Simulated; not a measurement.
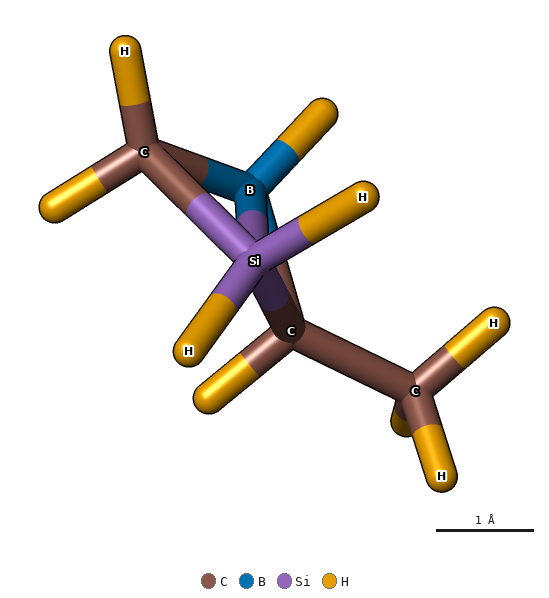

**Figure 1.** The structure as given in the input (stick view, seen at a tilt). Bond lengths as drawn: B–C 1.55 to 1.56 Å, B–H 1.20 Å, B–Si 2.17 Å, C–C 1.51 Å, C–H 1.09 to 1.10 Å, C–Si 1.91 to 1.93 Å and H–Si 1.48 Å.

## Molecular dynamics, with input and output: C$_{3}$H$_{9}$BSi (part 1 of 2)

C$_{3}$H$_{9}$BSi, computed with RKS PBE/6-31G*.

The geometry comes from this level: PBE0-D4/def2-TZVP.

### Input
```yaml
crystal:
  periodic: [false, false, false]
  atoms:
    - {symbol: C, position_ang: [-1.179587, 1.632027, -0.228468]}
    - {symbol: C, position_ang: [-0.645434, 0.265143, 0.129697]}
    - {symbol: B, position_ang: [0.594066, 0.026623, 1.029664]}
    - {symbol: C, position_ang: [1.094923, -1.428784, 0.783442]}
    - {symbol: Si, position_ang: [0.477195, -0.887041, -0.937353]}
    - {symbol: H, position_ang: [-0.362525, 2.330815, -0.421083]}
    - {symbol: H, position_ang: [-1.814745, 1.614122, -1.117972]}
    - {symbol: H, position_ang: [-1.776253, 2.048409, 0.588346]}
    - {symbol: H, position_ang: [-1.443585, -0.470645, 0.306922]}
    - {symbol: H, position_ang: [1.320036, 0.918698, 1.373092]}
    - {symbol: H, position_ang: [2.117912, -1.713697, 1.006357]}
    - {symbol: H, position_ang: [0.396819, -2.232055, 1.037812]}
    - {symbol: H, position_ang: [1.469986, -0.216148, -1.812378]}
    - {symbol: H, position_ang: [-0.262008, -1.916766, -1.709277]}
basis:
  gaussian: {orbitals: "6-31G*"}
hamiltonian: {xc: {name: PBE}}
md: {timestep: 2 fs, n_steps: 20, ensemble: nvt_langevin, temperature: 1000, initial_velocities: maxwell_boltzmann, friction: 0.01, seed: 701}
```

Machine: 4 threads of Arm Neoverse V2, 23 GiB of memory available, shared host.

Command:
```bash
dft run in.yaml --threads 4 --pin off --events-out ev --progress --plain --max-ram 10444MiB
```

### What the program printed
```
Functional definition: PBE
  name "PBE"
  cite "Perdew, Burke & Ernzerhof, Phys. Rev. Lett. 77, 3865 (1996) doi:10.1103/PhysRevLett.77.3865"
  parent pbe
  parameter kappa = 0.804
  parameter beta = 0.06672455060314922
  exchange = pbe_x(kappa = kappa, mu = beta*pi^2/3)
  correlation = pbe_c(beta = beta)
1244 factors; their error is unknown
mean field evaluation 1: about -11788.2410 eV, gradient 7.0e1 eV
mean field evaluation 2: about -11765.5314 eV, gradient 1.1e2 eV
mean field evaluation 4: about -11800.5679 eV, gradient 7.7e0 eV
mean field evaluation 8: about -11800.7209 eV, gradient 1.2e-1 eV
mean field evaluation 16: about -11800.6197 eV, gradient 6.0e-4 eV
mean field -11800.61972392 eV, -433.6647761067 hartree, gradient 4.4e-5 eV, S^2 0.000000; 0 other end points of the search recorded, 0 dependent functions left out
the calculation of the forces begins
reference -11800.61975555 eV, -433.6647772690 hartree; 23, 23 occupied and 74, 74 virtual orbitals, 1244 factors
md step     0: t =     0.00 fs  T =   928.6 K  F+E_penalty+E_count = -11800.61972392 eV  E_kin = 1.680380 eV  (28 SCF iters)
these checks for a lower state are left out or cut short: starts, cluster_reference, orbital_swaps, neighbouring_geometries, increment
1244 factors; their error is unknown
mean field -11800.04958041 eV, -433.6438237191 hartree, gradient 2.5e-5 eV, S^2 0.000000; 0 other end points of the search recorded, 0 dependent functions left out
[... from here on the field's lines of each further geometry are left out, up to the last ...]
md step     1: t =     2.00 fs  T =   684.6 K  F+E_penalty+E_count = -11800.04958041 eV  E_kin = 1.238920 eV  (28 SCF iters)
md step     2: t =     4.00 fs  T =   536.3 K  F+E_penalty+E_count = -11799.88227436 eV  E_kin = 0.970496 eV  (29 SCF iters)
md step     3: t =     6.00 fs  T =   555.7 K  F+E_penalty+E_count = -11799.82800179 eV  E_kin = 1.005643 eV  (28 SCF iters)
md step     4: t =     8.00 fs  T =   546.7 K  F+E_penalty+E_count = -11799.54562749 eV  E_kin = 0.989401 eV  (29 SCF iters)
md step     5: t =    10.00 fs  T =   668.0 K  F+E_penalty+E_count = -11799.97641170 eV  E_kin = 1.208886 eV  (29 SCF iters)
md step     6: t =    12.00 fs  T =   606.9 K  F+E_penalty+E_count = -11799.90596529 eV  E_kin = 1.098314 eV  (30 SCF iters)
md step     7: t =    14.00 fs  T =   519.8 K  F+E_penalty+E_count = -11799.65449431 eV  E_kin = 0.940693 eV  (29 SCF iters)
md step     8: t =    16.00 fs  T =   442.4 K  F+E_penalty+E_count = -11799.61097232 eV  E_kin = 0.800578 eV  (28 SCF iters)
md step     9: t =    18.00 fs  T =   463.4 K  F+E_penalty+E_count = -11799.59454700 eV  E_kin = 0.838509 eV  (29 SCF iters)
md step    10: t =    20.00 fs  T =   625.4 K  F+E_penalty+E_count = -11799.76796312 eV  E_kin = 1.131799 eV  (29 SCF iters)
md step    11: t =    22.00 fs  T =   673.0 K  F+E_penalty+E_count = -11799.83795471 eV  E_kin = 1.217807 eV  (29 SCF iters)
md step    12: t =    24.00 fs  T =   460.1 K  F+E_penalty+E_count = -11799.54735994 eV  E_kin = 0.832686 eV  (29 SCF iters)
md step    13: t =    26.00 fs  T =   449.0 K  F+E_penalty+E_count = -11799.49676659 eV  E_kin = 0.812519 eV  (29 SCF iters)
md step    14: t =    28.00 fs  T =   405.6 K  F+E_penalty+E_count = -11799.35670705 eV  E_kin = 0.734049 eV  (29 SCF iters)
md step    15: t =    30.00 fs  T =   383.0 K  F+E_penalty+E_count = -11799.39066286 eV  E_kin = 0.693024 eV  (30 SCF iters)
md step    16: t =    32.00 fs  T =   593.8 K  F+E_penalty+E_count = -11799.94086138 eV  E_kin = 1.074571 eV  (29 SCF iters)
md step    17: t =    34.00 fs  T =   585.6 K  F+E_penalty+E_count = -11799.71894030 eV  E_kin = 1.059654 eV  (30 SCF iters)
md step    18: t =    36.00 fs  T =   683.2 K  F+E_penalty+E_count = -11799.76364315 eV  E_kin = 1.236398 eV  (29 SCF iters)
md step    19: t =    38.00 fs  T =   504.3 K  F+E_penalty+E_count = -11799.55346296 eV  E_kin = 0.912568 eV  (31 SCF iters)
the calculation of the forces begins
reference -11799.27405071 eV, -433.6153235284 hartree; 23, 23 occupied and 74, 74 virtual orbitals, 1244 factors
1244 factors; their error is unknown
mean field evaluation 192: about -11799.3778 eV, gradient 3.9e-2 eV
mean field -11799.27401788 eV, -433.6153223221 hartree, gradient 3.1e-5 eV, S^2 0.000000; 1 other end points of the search recorded, 0 dependent functions left out
the calculation of the forces begins
reference -11799.27405071 eV, -433.6153235284 hartree; 23, 23 occupied and 74, 74 virtual orbitals, 1244 factors
md step    20: t =    40.00 fs  T =   402.3 K  F+E_penalty+E_count = -11799.27401788 eV  E_kin = 0.728104 eV  (30 SCF iters)
```

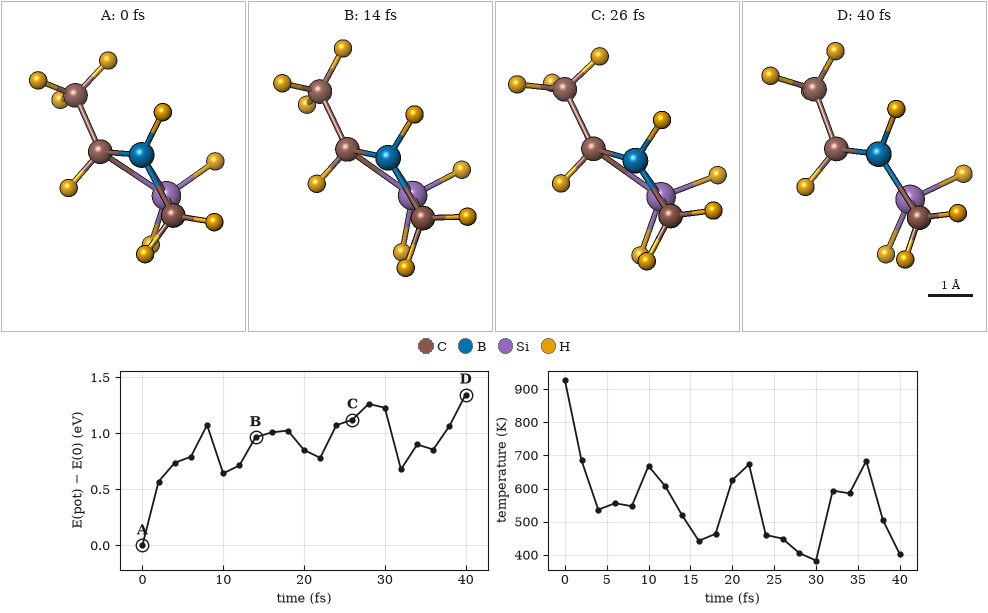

**Figure 2.** Frames of the molecular dynamics (ball-and-stick, seen at an oblique angle) above the curves, on which the letters mark them. The trajectory kept here has 21 frames over 40 fs. The temperature starts at 929 K, ranges from 383 to 929 K and averages 524 K over the second half. The potential energy ends 1.346 eV above its first value. After an unweighted best fit of the last frame on the first, the root-mean-square displacement is 0.28 Å, and H6 has moved furthest (0.52 Å).

```
Total energy: -11799.27405071 eV, -433.6153235284 hartree
Atom 0 at    -0.886860     1.969342    -0.382746 Å, force    -0.689157     0.629798     4.486570 eV/Å
Atom 1 at    -0.645077     0.526062     0.054630 Å, force     1.157624    -1.022722     0.364988 eV/Å
Atom 2 at     0.617484     0.136866     0.874721 Å, force     0.767100    -0.955229     0.796174 eV/Å
Atom 3 at     1.058737    -1.522768     0.774441 Å, force    -0.720862     5.222249    -1.887656 eV/Å
Atom 4 at     0.325792    -1.083350    -0.955534 Å, force     0.117602    -0.013647    -0.631100 eV/Å
Atom 5 at    -0.060939     2.663988    -0.228022 Å, force     1.163130    -0.405429    -1.112331 eV/Å
Atom 6 at    -1.358885     1.954290    -1.315602 Å, force    -0.986069     0.890106    -1.723984 eV/Å
Atom 7 at    -1.483130     2.570465     0.497980 Å, force    -0.017449    -1.685677    -1.984279 eV/Å
Atom 8 at    -1.548056    -0.094853     0.300323 Å, force     0.243076     0.471741    -0.369021 eV/Å
Atom 9 at     1.487928     1.009959     1.225620 Å, force    -0.731704    -1.011249    -0.626320 eV/Å
Atom 10 at     2.066906    -1.679993     0.966311 Å, force     2.389349    -0.118072     0.138002 eV/Å
Atom 11 at     0.552064    -2.336888     1.093100 Å, force    -2.401605    -2.692844     1.444097 eV/Å
Atom 12 at     1.283781    -0.896802    -2.207519 Å, force    -0.790715     0.041092     0.975084 eV/Å
Atom 13 at    -0.769977    -2.123618    -1.312715 Å, force     0.499678     0.649883     0.129775 eV/Å
Dipole moment:    -0.140873    -0.048045    -0.059682 e Å
```

### Trajectory as extended XYZ (Å, eV, eV/Å), 15 of the 21 frames kept, from step=0 to step=20
```
14
Properties=species:S:1:pos:R:3:forces:R:3 step=0 time_fs=0.0 energy=-11800.61972 temperature=928.6
C    -1.1796    1.6320   -0.2285   -0.0076  -0.0348  -0.0192
C    -0.6454    0.2651    0.1297   -0.1093   0.1447   0.0642
B     0.5941    0.0266    1.0297    0.0191   0.0436   0.1962
C     1.0949   -1.4288    0.7834    0.0458  -0.0505   0.1436
Si    0.4772   -0.8870   -0.9374    0.1513   0.0033  -0.2873
H    -0.3625    2.3308   -0.4211    0.2653   0.2423  -0.0623
H    -1.8147    1.6141   -1.1180   -0.2283   0.0166  -0.3046
H    -1.7763    2.0484    0.5883   -0.2086   0.1520   0.2795
H    -1.4436   -0.4706    0.3069   -0.2869  -0.2039   0.0743
H     1.3200    0.9187    1.3731    0.1565   0.1770   0.0419
H     2.1179   -1.7137    1.0064    0.3715  -0.1199   0.0841
H     0.3968   -2.2321    1.0378   -0.1964  -0.2807   0.1141
H     1.4700   -0.2161   -1.8124    0.1700   0.1045  -0.1727
H    -0.2620   -1.9168   -1.7093   -0.1425  -0.1943  -0.1517
14
Properties=species:S:1:pos:R:3:forces:R:3 step=1 time_fs=2.0 energy=-11800.04958 temperature=684.6
C    -1.1642    1.6486   -0.2171    1.5885   0.5458  -5.1730
C    -0.6275    0.2869    0.1220    0.1857   1.0754  -0.5497
B     0.5855    0.0338    1.0125    1.2577  -0.0741   0.9355
C     1.0968   -1.4500    0.7774    0.4106  -1.2646   0.8889
Si    0.4642   -0.8943   -0.9185    0.5414  -0.1845  -1.0918
H    -0.3203    2.3891   -0.5305   -1.2456  -0.8302   1.0432
H    -1.8655    1.6949   -1.1874    1.2416  -0.5190   1.5637
H    -1.7964    1.9644    0.5199   -1.5725   1.5750   2.5789
H    -1.4561   -0.3594    0.2421   -1.2536  -1.4174   0.4267
H     1.3749    0.9244    1.3567   -0.4214  -0.3694  -0.2377
H     2.1847   -1.7635    0.9807   -1.5150   0.4326  -0.1749
H     0.3572   -2.3097    1.0181    1.0031   1.0635  -0.1826
H     1.4558   -0.2501   -1.8444   -0.0318  -0.0006   0.0384
H    -0.2643   -1.9549   -1.6736   -0.1887  -0.0325  -0.0657
14
Properties=species:S:1:pos:R:3:forces:R:3 step=3 time_fs=6.0 energy=-11799.82800 temperature=555.7
C    -1.1286    1.6993   -0.2425   -2.7136   0.8042  -0.0503
C    -0.5972    0.3395    0.0993   -2.6072  -0.2475  -0.7637
B     0.5829    0.0414    0.9814    1.3710  -1.4972   1.3293
C     1.1086   -1.4922    0.7853   -1.5646   0.6658   0.1097
Si    0.4391   -0.9074   -0.8928    1.1526  -0.6918  -2.3559
H    -0.3822    2.4180   -0.5805    0.4452   0.7189   1.1345
H    -1.8151    1.7972   -1.1367    0.3320  -1.0129   0.2212
H    -1.9484    1.9379    0.5953    2.1699   0.5531  -1.1496
H    -1.5592   -0.2579    0.1517    0.9279  -0.3896   0.4000
H     1.3935    0.8668    1.2862    0.1338   0.3160  -0.0323
H     2.1384   -1.7719    0.9414    0.5558   0.0113   0.2405
H     0.4150   -2.3581    0.9726    0.3800   0.5521   0.1075
H     1.4275   -0.3129   -1.9301   -0.4392  -0.2252   0.5739
H    -0.2559   -2.0503   -1.6254   -0.1433   0.4429   0.2353
14
Properties=species:S:1:pos:R:3:forces:R:3 step=4 time_fs=8.0 energy=-11799.54563 temperature=546.7
C    -1.1186    1.7354   -0.2632   -1.4469  -0.6205   3.3379
C    -0.5910    0.3607    0.0874   -3.0866  -0.2770  -0.7134
B     0.5863    0.0402    0.9668    1.1537  -1.8177   1.3281
C     1.1089   -1.5103    0.7924   -1.0254   3.5741  -0.6324
Si    0.4259   -0.9142   -0.8839    1.2724  -0.8327  -2.5714
H    -0.4091    2.4600   -0.5478    1.4448   1.5054   0.6732
H    -1.7492    1.7818   -1.0760   -1.8285  -0.6880  -2.5960
H    -1.9211    1.9638    0.5974    2.0574   0.5126  -1.2547
H    -1.5897   -0.2304    0.1200    1.4729  -0.0814   0.4239
H     1.4082    0.8518    1.2354    0.3230   0.4706   0.0380
H     2.1163   -1.7532    0.9343    1.8724  -0.2081   0.3979
H     0.4933   -2.3326    0.9394   -1.5820  -1.8705   0.6585
H     1.4041   -0.3695   -1.9593   -0.4233  -0.1671   0.6190
H    -0.2571   -2.0874   -1.5864   -0.2040   0.5003   0.2912
```

Cost: the run behind this (14 atoms in its input) took 24 s of wall time on 4 threads of Arm Neoverse V2. The machine was shared with other jobs. The program was a development build.
